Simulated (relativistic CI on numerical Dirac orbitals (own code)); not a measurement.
**Run report: Bk⁴⁴⁺, relativistic CI calculation**

System: Bk⁴⁴⁺.
Method: Dirac-Coulomb-Breit CI, KLI orbitals optimised for each configuration, model QED (radiative potential, 1s self-energy scaled to tabulated hydrogen-like ionisation energies) (relativistic CI on numerical Dirac orbitals, in-house).

### Input
```
atom Bk  Z=97  charge=44  electrons=53
nucleus A=247  rms_radius_fm=5.8153
hamiltonian dirac-coulomb  breit=on  qed=on  c_scale=1
orbitals kli  potential=per-configuration
slater_scale 1
correlation none
mixing on
configurations
  [Kr] 4d10 4f5 5s2
  [Kr] 4d10 5s2 5p5
  [Kr] 4d10 4f 5s2 5p4
  [Kr] 4d10 4f4 5s2 6s
  [Kr] 4d10 4f3 5s2 6s2
  [Kr] 4d10 4f4 5s 6s2
end
```

Hardware: 1 CPU thread, shared host.

The program writes its results to a structured record and prints no log; tables and figures of this report are taken from that record.

### The lowest 30 levels

```tsv
Configuration	Level	E (cm⁻¹)	LS purity (%)	Landé g	Lifetime (s; – stable or not computed)
4f⁵ 5s²	[(4f₅/₂)⁵] J = 5/2	0	36	0.718	–
4f⁵ 5s²	[(4f₅/₂)⁴ 4f₇/₂] J = 7/2	113,800	45	0.957	1.6×10⁻⁵
4f⁵ 5s²	[(4f₅/₂)⁴ 4f₇/₂] J = 5/2	127,100	32	0.910	1.8×10⁻⁵
4f⁵ 5s²	[(4f₅/₂)⁴ 4f₇/₂] J = 3/2	134,200	37	0.840	3.1×10⁻⁵
4f⁵ 5s²	[(4f₅/₂)⁴ 4f₇/₂] J = 1/2	149,000	43	-0.135	5.5×10⁻³
4f⁵ 5s²	[(4f₅/₂)⁴ 4f₇/₂] J = 15/2	157,400	28	0.991	–
4f⁵ 5s²	[(4f₅/₂)⁴ 4f₇/₂] J = 9/2	160,100	32	1.008	3.0×10⁻⁴
4f⁵ 5s²	[(4f₅/₂)⁴ 4f₇/₂] J = 11/2	174,100	22	1.008	1.5×10⁻²
4f⁵ 5s²	[(4f₅/₂)⁴ 4f₇/₂] J = 13/2	179,800	21	1.001	8.3×10⁻³
4f⁵ 5s²	[(4f₅/₂)⁴ 4f₇/₂] J = 7/2	187,900	25	1.108	8.9×10⁻⁵
4f⁵ 5s²	[(4f₅/₂)⁴ 4f₇/₂] J = 9/2	211,400	17	1.116	2.3×10⁻⁴
4f⁵ 5s²	[(4f₅/₂)⁴ 4f₇/₂] J = 5/2	231,200	21	1.302	4.7×10⁻⁵
4f⁵ 5s²	[(4f₅/₂)⁴ 4f₇/₂] J = 11/2	238,100	27	1.147	4.4×10⁻⁴
4f⁵ 5s²	[(4f₅/₂)⁴ 4f₇/₂] J = 3/2	255,400	28	1.564	2.7×10⁻⁴
4f⁵ 5s²	[(4f₅/₂)³ (4f₇/₂)²] J = 9/2	264,700	26	1.006	8.0×10⁻⁶
4f⁵ 5s²	[(4f₅/₂)³ (4f₇/₂)²] J = 5/2	269,900	30	0.903	6.8×10⁻⁶
4f⁵ 5s²	[(4f₅/₂)³ (4f₇/₂)²] J = 15/2	275,600	34	1.065	1.8×10⁻⁵
4f⁵ 5s²	[(4f₅/₂)³ (4f₇/₂)²] J = 11/2	279,900	39	1.031	1.6×10⁻⁵
4f⁵ 5s²	[(4f₅/₂)³ (4f₇/₂)²] J = 3/2	280,000	49	0.742	1.1×10⁻⁵
4f⁵ 5s²	[(4f₅/₂)³ (4f₇/₂)²] J = 13/2	285,600	34	1.048	2.0×10⁻⁵
4f⁵ 5s²	[(4f₅/₂)³ (4f₇/₂)²] J = 1/2	287,700	55	0.237	1.0×10⁻⁵
4f⁵ 5s²	[(4f₅/₂)³ (4f₇/₂)²] J = 7/2	290,100	26	1.002	1.0×10⁻⁵
4f⁵ 5s²	[(4f₅/₂)³ (4f₇/₂)²] J = 17/2	292,400	54	1.014	2.3×10⁻⁵
4f⁵ 5s²	[(4f₅/₂)³ (4f₇/₂)²] J = 7/2	306,900	39	1.000	1.7×10⁻⁵
4f⁵ 5s²	[(4f₅/₂)³ (4f₇/₂)²] J = 5/2	315,300	21	1.102	1.2×10⁻⁵
4f⁵ 5s²	[(4f₅/₂)³ (4f₇/₂)²] J = 9/2	316,100	28	1.056	2.0×10⁻⁵
4f⁵ 5s²	[(4f₅/₂)³ (4f₇/₂)²] J = 15/2	318,600	50	1.000	3.5×10⁻⁵
4f⁵ 5s²	[(4f₅/₂)³ (4f₇/₂)²] J = 19/2	319,800	35	1.030	3.1×10⁻³
4f⁵ 5s²	[(4f₅/₂)³ (4f₇/₂)²] J = 9/2	321,700	31	1.042	2.7×10⁻⁵
4f⁵ 5s²	[(4f₅/₂)³ (4f₇/₂)²] J = 21/2	322,000	46	1.035	1.1×10¹
```

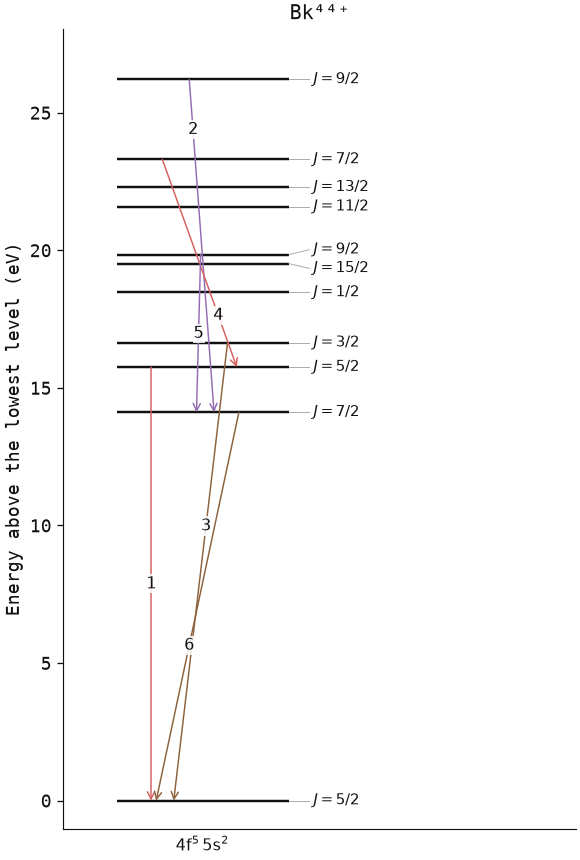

**Figure 1.** Levels of Bk⁴⁴⁺ (berkelium, Z = 97) with 6 numbered transitions. Rates are at computed energies.

```tsv
No.	Upper	Lower	Type	λ (vacuum)	A (s⁻¹)
1	4f⁵ 5s² [(4f₅/₂)⁴ 4f₇/₂] J = 5/2	4f⁵ 5s² [(4f₅/₂)⁵] J = 5/2	M1	78.70 nm	5.5×10⁴
2	4f⁵ 5s² [(4f₅/₂)⁴ 4f₇/₂] J = 9/2	4f⁵ 5s² [(4f₅/₂)⁴ 4f₇/₂] J = 7/2	M1	102.5 nm	3700
3	4f⁵ 5s² [(4f₅/₂)⁴ 4f₇/₂] J = 3/2	4f⁵ 5s² [(4f₅/₂)⁵] J = 5/2	M1	74.52 nm	3.3×10⁴
4	4f⁵ 5s² [(4f₅/₂)⁴ 4f₇/₂] J = 7/2	4f⁵ 5s² [(4f₅/₂)⁴ 4f₇/₂] J = 5/2	M1	164.3 nm	5700
5	4f⁵ 5s² [(4f₅/₂)⁴ 4f₇/₂] J = 9/2	4f⁵ 5s² [(4f₅/₂)⁴ 4f₇/₂] J = 7/2	M1	216.2 nm	3300
6	4f⁵ 5s² [(4f₅/₂)⁴ 4f₇/₂] J = 7/2	4f⁵ 5s² [(4f₅/₂)⁵] J = 5/2	M1	87.86 nm	6.2×10⁴
```

Line 6 has the largest rate; it falls in the extreme ultraviolet region.

### Results in brief

- outcome: converged
- lowest level: 4f⁵ 5s² [(4f₅/₂)⁵] J = 5/2
- first excited level: 4f⁵ 5s² [(4f₅/₂)⁴ 4f₇/₂] J = 7/2, 113,824 cm⁻¹
- levels computed: 687
- SCF iterations: 49

### Notes

To bear in mind: the computed lowest level is not the tabulated ground level; not all moves of one electron into or out of the f shell are listed, so low levels are missing.

Run time: the calculation behind this needed 0.31 s of wall time on one thread (processor not recorded).
